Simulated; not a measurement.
Geometry relaxation of HfS2 (part 1 of 2)

HfS2 (slab, 3 atoms in the cell), computed with DFT PBE+D3(BJ), scalar-relativistic, plane waves, PAW, no spin polarisation.

The structure derives from a Materials Project entry. It belongs to a series of runs on one base structure; here: sheet relaxed with its cell in the plane.

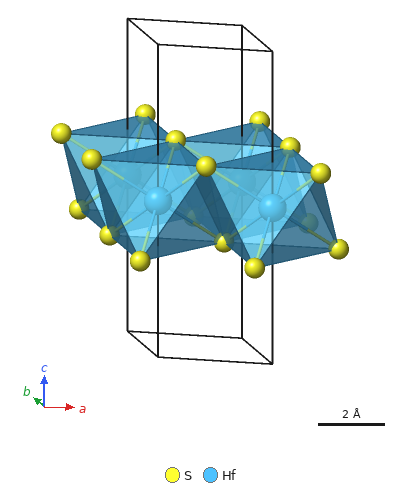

The input geometry (polyhedral view of the cell of the calculation, with the vacuum cut short, seen slightly off an axis; polyhedra are completed across the faces of the cell).

The input
```yaml
crystal:
  lattice:
    - [3.63966418, 0.0, 0.0]
    - [-1.81983209, 3.15204164, 0.0]
    - [0.0, 0.0, 20.8588061882]
  atoms:
    - { symbol: S, position: [0.66666667, 0.33333334, 0.4314724399] }
    - { symbol: Hf, position: [0.0, 0.0, 0.5] }
    - { symbol: S, position: [0.33333333, 0.66666666, 0.5685275601] }
basis:
  ecutwfc: 600.0
  fft_grid_basis: typed
kpoints:
  mp_grid: { grid: [12, 12, 1] }
hamiltonian:
  xc: pbe
  dispersion: d3bj
  pseudopotentials: { kind: paw }
scf:
  occupations: { method: gaussian, width: 0.05 }
output:
  forces: true
  eigenvalues: true
  stress: true
efield:
  axis: 3
  dipole_correction: true
  ramp_width: 0.04
relax:
  adjacent_minimum: "off"
  f_tol: 0.02
  max_steps: 60
  cell: { fix: [c, alpha, beta], stress_tol: 0.05 }
```

Run on 4 threads of Arm Neoverse V2, 24 GiB of memory available, shared host.

Launched with:
```bash
dft run input.yaml --threads 4 --pin off --max-ram 8847MiB --backend cpu --events-out ev --progress --plain --runs-dir out
```

What the program printed
```
Engine: dft, aarch64-unknown-linux-gnu
Pseudopotentials: kind: paw
Pseudopotential: S, paw, valence charge 6, recommended cutoff 420 eV (normal), S.paw
Pseudopotential: Hf, paw, valence charge 26, recommended cutoff 420 eV (normal), Hf.paw
Functional definition: PBE
  parameter kappa = 0.804
  parameter beta = 0.06672455060314922
  exchange = pbe_x(kappa = kappa, mu = beta*pi^2/3)
  correlation = pbe_c(beta = beta)
Crystal: 3 atoms, lattice volume = 239.300 Å³
Basis set: ecut = 600 eV, 8057 PW (Γ), exchange–correlation on 60×60×360 points (8 copies of the dense FFT grid, shifted against one another)
Bands: 23, of which v1, the nominal top of the filled ones, is band 19 counted from 1 (18 counted from 0)
Symmetry: 6 space group operations
k-points: 19 of 144 (time reversal used)
Non-local potential: S, projectors of the file, l = 0: 2, l = 1: 2, l = 2: 2
Non-local potential: Hf, projectors of the file, l = 0: 3, l = 1: 2, l = 2: 2, l = 3: 3
PAW form: soft (Blöchl's): semilocal exchange-correlation on the pseudo side does not see the compensation charge
PAW one-centre angular grid: S, 110 points (default); XC on 64 Gauss nodes
PAW one-centre angular grid: Hf, 590 points (default); XC on 64 Gauss nodes
Initial density: superposition of atomic densities (neutral atoms: chi_scale 0, normalization atom), corrected by the library's trained network
Initial wavefunctions: pseudopotential atomic-orbital guess
Functional: x = pbe(κ = 0.804, μ = 0.2195149727645171), c = pbe(β = 0.06672455060314922)
SCF iter   1: F=—  HF=-17530.881040 eV  |F-HF|=—  |Δ(HF+E_count)|=         —  Δρ=9.03e-4  dr2=2.30e-3  ethr=1.77e-3  p=0.000 e·Å  D=3.96e-14 V/Å  ΔV_dip=-0.00 eV  dr2_dipole=6.98e-9  V_vac-E_F(+/−)=5.65/5.65 eV  ⟨swp⟩=7.8  Hψ=2307  notcnv=0
efield: sawtooth ramp at fractional position 0.9800 (placed from the atoms, in the widest stretch of the axis that holds none; the zero of the levels goes with the place), width 0.0400; the density the first Hamiltonian is built on has a dipole p = 0.000 e·Å; the dipole correction subtracts the counter field D = 3.96e-14 V/Å, which shifts the + side's vacuum level by -0.00 eV against the − side's; the planar-averaged density in the ramp window peaks in size at 5.7e-6 e/Å³
preconditioner: auto → Resta (q_TF=auto, 2.008 Å⁻¹)  ε∞=2.3  [insulator: Δε(μ)=1.313 eV  Ē_g=11.706 eV  σ=0.050 eV  W_gap=1.00  n_scr=18 (ndim 8)  ℏωp=13.1 eV  f_vac=0.704  D(μ)=0.00/eV (n_scr^D=0)  ε∞_Penn≈2.3  vacuum switching on, ρ_ref=9.9e-3 e/Å³]
SCF iter   2: F=—  HF=-17530.881253 eV  |F-HF|=—  |Δ(HF+E_count)|=   2.13e-4  Δρ=4.76e-4  dr2=4.04e-4  ethr=6.04e-6  p=-0.000 e·Å  D=-2.25e-5 V/Å  ΔV_dip=0.00 eV  dr2_dipole=3.20e-8  V_vac-E_F(+/−)=5.69/5.69 eV  ⟨swp⟩=2.7  Hψ=1048  notcnv=0
SCF iter   3: F=—  HF=-17530.881831 eV  |F-HF|=—  |Δ(HF+E_count)|=   5.78e-4  Δρ=1.56e-4  dr2=1.84e-4  ethr=1.06e-6  p=0.000 e·Å  D=6.85e-5 V/Å  ΔV_dip=-0.00 eV  dr2_dipole=2.46e-7  V_vac-E_F(+/−)=5.71/5.71 eV  ⟨swp⟩=2.3  Hψ=776  notcnv=0
SCF iter   4: F=—  HF=-17530.881886 eV  |F-HF|=—  |Δ(HF+E_count)|=   5.54e-5  Δρ=5.50e-5  dr2=8.49e-6  ethr=4.85e-7  p=-0.000 e·Å  D=-4.68e-5 V/Å  ΔV_dip=0.00 eV  dr2_dipole=1.18e-7  V_vac-E_F(+/−)=5.72/5.72 eV  ⟨swp⟩=2.9  Hψ=754  notcnv=0
SCF iter   5: F=—  HF=-17530.881972 eV  |F-HF|=—  |Δ(HF+E_count)|=   8.55e-5  Δρ=2.05e-5  dr2=1.95e-6  ethr=2.23e-8  p=0.000 e·Å  D=7.04e-5 V/Å  ΔV_dip=-0.00 eV  dr2_dipole=2.60e-7  V_vac-E_F(+/−)=5.72/5.72 eV  ⟨swp⟩=2.2  Hψ=728  notcnv=0
SCF iter   6: F=—  HF=-17530.881972 eV  |F-HF|=—  |Δ(HF+E_count)|=   4.38e-8  Δρ=1.27e-5  dr2=1.40e-6  ethr=5.14e-9  p=-0.000 e·Å  D=-7.33e-5 V/Å  ΔV_dip=0.00 eV  dr2_dipole=2.86e-7  V_vac-E_F(+/−)=5.73/5.72 eV  ⟨swp⟩=2.0  Hψ=711  notcnv=0
SCF iter   7: F=—  HF=-17530.881972 eV  |F-HF|=—  |Δ(HF+E_count)|=   1.05e-7  Δρ=4.94e-6  dr2=5.67e-8  ethr=2.63e-10  p=-0.000 e·Å  D=-5.69e-6 V/Å  ΔV_dip=0.00 eV  dr2_dipole=1.77e-9  V_vac-E_F(+/−)=5.73/5.73 eV  ⟨swp⟩=6.0  Hψ=2281  notcnv=0
SCF iter   8: F=-17530.881972 eV  HF=-17530.881972 eV  |F-HF|=2.78e-8  |Δ(HF+E_count)|=   6.03e-8  Δρ=1.67e-6  dr2=6.75e-9  ethr=1.49e-10  p=-0.000 e·Å  D=-1.85e-6 V/Å  ΔV_dip=0.00 eV  dr2_dipole=1.92e-10  V_vac-E_F(+/−)=5.73/5.73 eV  ⟨swp⟩=5.1  Hψ=1701  notcnv=0
SCF 1 converged in 8 iterations: F = -17530.881972 eV  dr2 = 6.75e-9
  greatest PAW one-centre occupation: 0.999 electrons in one spin orbital (limit 2), on the Hf atom at site 1 (counted from 0), in its partial waves of l = 0
relax step   1: F+E_penalty+E_count = -17530.88197174 eV  Δ(F+E_penalty+E_count) = +0.000e0 eV  max|allowed force component| = 1.952e-1 eV/Å  Δτ_max = 0.0000 Å  P = +0.085 GPa  Ω = 239.300 Å³  fix = [c, alpha, beta]  reactions: c +0.371 GPa  (8 SCF iters, dr2 threshold 1.00e-7 eV, accepted)
Crystal: 3 atoms, lattice volume = 234.749 Å³
Basis set: ecut = 600 eV, 7793 PW (Γ), exchange–correlation on 60×60×360 points (8 copies of the dense FFT grid, shifted against one another)
Initial density: handed on by an earlier stage of this run
Initial wavefunctions: those handed on with the density
iter 1 solved again at ethr=3.29e-5 eV; its pass at ethr=3.10e-3 eV (dr2=1.25e-2 eV) is discarded
SCF iter   1: F=—  HF=-17530.882366 eV  |F-HF|=—  |Δ(HF+E_count)|=         —  Δρ=1.47e-3  dr2=1.17e-2  ethr=3.29e-5  p=-0.000 e·Å  D=-1.85e-6 V/Å  ΔV_dip=0.00 eV  dr2_dipole=3.45e-10  V_vac-E_F(+/−)=5.77/5.77 eV  ⟨swp⟩=2.0  Hψ=2813  notcnv=0
efield: sawtooth ramp at fractional position 0.9800 (handed on by an earlier solve), width 0.0400; the density the first Hamiltonian is built on has a dipole p = -0.000 e·Å; the dipole correction subtracts the counter field D = -1.85e-6 V/Å, which shifts the + side's vacuum level by +0.00 eV against the − side's; the planar-averaged density in the ramp window peaks in size at 9.0e-8 e/Å³
preconditioner: auto → Resta (q_TF=auto, 2.014 Å⁻¹)  ε∞=2.3  [insulator: Δε(μ)=1.129 eV  Ē_g=11.693 eV  σ=0.050 eV  W_gap=1.00  n_scr=18 (ndim 8)  ℏωp=13.3 eV  f_vac=0.698  D(μ)=0.00/eV (n_scr^D=0)  ε∞_Penn≈2.3  vacuum switching on, ρ_ref=9.9e-3 e/Å³]
SCF iter   2: F=—  HF=-17530.880182 eV  |F-HF|=—  |Δ(HF+E_count)|=   2.18e-3  Δρ=6.93e-4  dr2=1.86e-3  ethr=3.07e-5  p=0.000 e·Å  D=3.37e-6 V/Å  ΔV_dip=-0.00 eV  dr2_dipole=4.11e-10  V_vac-E_F(+/−)=5.80/5.80 eV  ⟨swp⟩=2.0  Hψ=593  notcnv=0
SCF iter   3: F=—  HF=-17530.879790 eV  |F-HF|=—  |Δ(HF+E_count)|=   3.92e-4  Δρ=3.85e-4  dr2=4.26e-4  ethr=4.89e-6  p=-0.000 e·Å  D=-1.61e-6 V/Å  ΔV_dip=0.00 eV  dr2_dipole=3.11e-10  V_vac-E_F(+/−)=5.77/5.77 eV  ⟨swp⟩=2.1  Hψ=719  notcnv=0
SCF iter   4: F=—  HF=-17530.879738 eV  |F-HF|=—  |Δ(HF+E_count)|=   5.24e-5  Δρ=1.78e-4  dr2=9.68e-5  ethr=1.12e-6  p=0.000 e·Å  D=6.50e-6 V/Å  ΔV_dip=-0.00 eV  dr2_dipole=1.69e-9  V_vac-E_F(+/−)=5.76/5.76 eV  ⟨swp⟩=2.3  Hψ=715  notcnv=0
SCF iter   5: F=—  HF=-17530.879779 eV  |F-HF|=—  |Δ(HF+E_count)|=   4.10e-5  Δρ=5.08e-5  dr2=6.86e-6  ethr=2.55e-7  p=-0.000 e·Å  D=-1.82e-6 V/Å  ΔV_dip=0.00 eV  dr2_dipole=4.04e-10  V_vac-E_F(+/−)=5.75/5.75 eV  ⟨swp⟩=2.2  Hψ=749  notcnv=0
iter 6 did not close the SCF: its close was put off until two iterations running show no level that it waits for move by more than its bar (scf_convergence_deferred on its scf_iter line)
SCF iter   6: F=-17530.879779 eV  HF=-17530.879779 eV  |F-HF|=8.66e-8  |Δ(HF+E_count)|=   4.42e-7  Δρ=7.86e-6  dr2=2.75e-7  ethr=7.89e-10  p=0.000 e·Å  D=1.93e-5 V/Å  ΔV_dip=-0.00 eV  dr2_dipole=1.95e-8  V_vac-E_F(+/−)=5.75/5.75 eV  ⟨swp⟩=6.5  Hψ=2664  notcnv=0
SCF iter   7: F=—  HF=-17530.879779 eV  |F-HF|=—  |Δ(HF+E_count)|=   1.02e-7  Δρ=5.37e-6  dr2=4.93e-7  ethr=7.25e-10  p=-0.000 e·Å  D=-4.49e-5 V/Å  ΔV_dip=0.00 eV  dr2_dipole=1.18e-7  V_vac-E_F(+/−)=5.75/5.75 eV  ⟨swp⟩=2.4  Hψ=578  notcnv=0
SCF iter   8: F=-17530.879779 eV  HF=-17530.879779 eV  |F-HF|=3.35e-10  |Δ(HF+E_count)|=   6.48e-8  Δρ=1.24e-6  dr2=3.02e-9  ethr=7.25e-10  p=0.000 e·Å  D=2.78e-6 V/Å  ΔV_dip=-0.00 eV  dr2_dipole=2.15e-10  V_vac-E_F(+/−)=5.75/5.75 eV  ⟨swp⟩=3.0  Hψ=1656  notcnv=0
the search or the solves at the SCF's close seem to have found levels that the self-consistency loop had missed (the run counts 1). By its estimate they hold under 1e-12 electrons; where the run keeps them, the occupations were computed again with them
SCF 2 converged in 8 iterations: F = -17530.879779 eV  dr2 = 3.02e-9
relax step   2: F+E_penalty+E_count = -17530.87977921 eV  Δ(F+E_penalty+E_count) = +2.193e-3 eV  max|allowed force component| = 2.916e-1 eV/Å  Δτ_max = 0.0560 Å  P = -0.294 GPa  Ω = 234.749 Å³  energy of the carried Pulay correction = +1.842e-5 eV  fix = [c, alpha, beta]  (8 SCF iters, dr2 threshold 3.00e-7 eV, rejected (line search))
Crystal: 3 atoms, lattice volume = 236.761 Å³
Basis set: ecut = 600 eV, 7949 PW (Γ), exchange–correlation on 60×60×360 points (8 copies of the dense FFT grid, shifted against one another)
iter 1 solved again at ethr=8.88e-6 eV; its pass at ethr=3.10e-3 eV (dr2=3.37e-3 eV) is discarded
SCF iter   1: F=—  HF=-17530.888491 eV  |F-HF|=—  |Δ(HF+E_count)|=         —  Δρ=8.19e-4  dr2=4.06e-3  ethr=8.88e-6  p=0.000 e·Å  D=2.78e-6 V/Å  ΔV_dip=-0.00 eV  dr2_dipole=3.25e-10  V_vac-E_F(+/−)=5.73/5.73 eV  ⟨swp⟩=3.0  Hψ=2719  notcnv=0
efield: sawtooth ramp at fractional position 0.9800 (handed on by an earlier solve), width 0.0400; the density the first Hamiltonian is built on has a dipole p = 0.000 e·Å; the dipole correction subtracts the counter field D = 2.78e-6 V/Å, which shifts the + side's vacuum level by -0.00 eV against the − side's; the planar-averaged density in the ramp window peaks in size at 2.8e-8 e/Å³
preconditioner: auto → Resta (q_TF=auto, 2.011 Å⁻¹)  ε∞=2.3  [insulator: Δε(μ)=1.198 eV  Ē_g=11.706 eV  σ=0.050 eV  W_gap=1.00  n_scr=18 (ndim 8)  ℏωp=13.2 eV  f_vac=0.702  D(μ)=0.00/eV (n_scr^D=0)  ε∞_Penn≈2.3  vacuum switching on, ρ_ref=9.9e-3 e/Å³]
SCF iter   2: F=—  HF=-17530.887708 eV  |F-HF|=—  |Δ(HF+E_count)|=   7.84e-4  Δρ=3.74e-4  dr2=5.39e-4  ethr=8.88e-6  p=-0.000 e·Å  D=-2.33e-6 V/Å  ΔV_dip=0.00 eV  dr2_dipole=3.40e-10  V_vac-E_F(+/−)=5.71/5.71 eV  ⟨swp⟩=2.0  Hψ=551  notcnv=0
SCF iter   3: F=—  HF=-17530.887592 eV  |F-HF|=—  |Δ(HF+E_count)|=   1.16e-4  Δρ=2.00e-4  dr2=1.09e-4  ethr=1.42e-6  p=0.000 e·Å  D=2.17e-6 V/Å  ΔV_dip=-0.00 eV  dr2_dipole=2.15e-10  V_vac-E_F(+/−)=5.72/5.72 eV  ⟨swp⟩=2.9  Hψ=722  notcnv=0
SCF iter   4: F=—  HF=-17530.887577 eV  |F-HF|=—  |Δ(HF+E_count)|=   1.52e-5  Δρ=8.24e-5  dr2=1.97e-5  ethr=2.88e-7  p=-0.000 e·Å  D=-5.30e-6 V/Å  ΔV_dip=0.00 eV  dr2_dipole=1.57e-9  V_vac-E_F(+/−)=5.73/5.73 eV  ⟨swp⟩=2.6  Hψ=786  notcnv=0
SCF iter   5: F=—  HF=-17530.887563 eV  |F-HF|=—  |Δ(HF+E_count)|=   1.35e-5  Δρ=2.33e-5  dr2=1.46e-6  ethr=5.19e-8  p=0.000 e·Å  D=3.34e-6 V/Å  ΔV_dip=-0.00 eV  dr2_dipole=6.04e-10  V_vac-E_F(+/−)=5.73/5.73 eV  ⟨swp⟩=2.3  Hψ=805  notcnv=0
SCF iter   6: F=—  HF=-17530.887640 eV  |F-HF|=—  |Δ(HF+E_count)|=   7.69e-5  Δρ=4.25e-6  dr2=8.73e-8  ethr=3.83e-9  p=-0.000 e·Å  D=-1.32e-5 V/Å  ΔV_dip=0.00 eV  dr2_dipole=9.74e-9  V_vac-E_F(+/−)=5.73/5.73 eV  ⟨swp⟩=2.0  Hψ=701  notcnv=0
SCF iter   7: F=—  HF=-17530.887640 eV  |F-HF|=—  |Δ(HF+E_count)|=   4.60e-8  Δρ=3.36e-6  dr2=1.84e-7  ethr=2.30e-10  p=0.000 e·Å  D=2.81e-5 V/Å  ΔV_dip=-0.00 eV  dr2_dipole=4.32e-8  V_vac-E_F(+/−)=5.73/5.73 eV  ⟨swp⟩=2.9  Hψ=874  notcnv=0
SCF iter   8: F=—  HF=-17530.887640 eV  |F-HF|=—  |Δ(HF+E_count)|=   2.31e-8  Δρ=5.07e-7  dr2=4.47e-10  ethr=2.30e-10  p=0.000 e·Å  D=5.61e-7 V/Å  ΔV_dip=-0.00 eV  dr2_dipole=1.15e-11  V_vac-E_F(+/−)=5.73/5.73 eV  ⟨swp⟩=2.2  Hψ=529  notcnv=0
SCF iter   9: F=-17530.887640 eV  HF=-17530.887640 eV  |F-HF|=3.27e-11  |Δ(HF+E_count)|=  6.80e-10  Δρ=8.68e-8  dr2=1.37e-11  ethr=1.00e-12  p=0.000 e·Å  D=1.51e-7 V/Å  ΔV_dip=-0.00 eV  dr2_dipole=2.59e-16  V_vac-E_F(+/−)=5.73/5.73 eV  ⟨swp⟩=6.3  Hψ=3104  notcnv=0
SCF 3 converged in 9 iterations: F = -17530.887640 eV  dr2 = 1.37e-11
```

The run behind this (3 atoms in its input) took 19 s (wall time) on 4 threads of Arm Neoverse V2. The machine was shared with other jobs. The program was a development build.
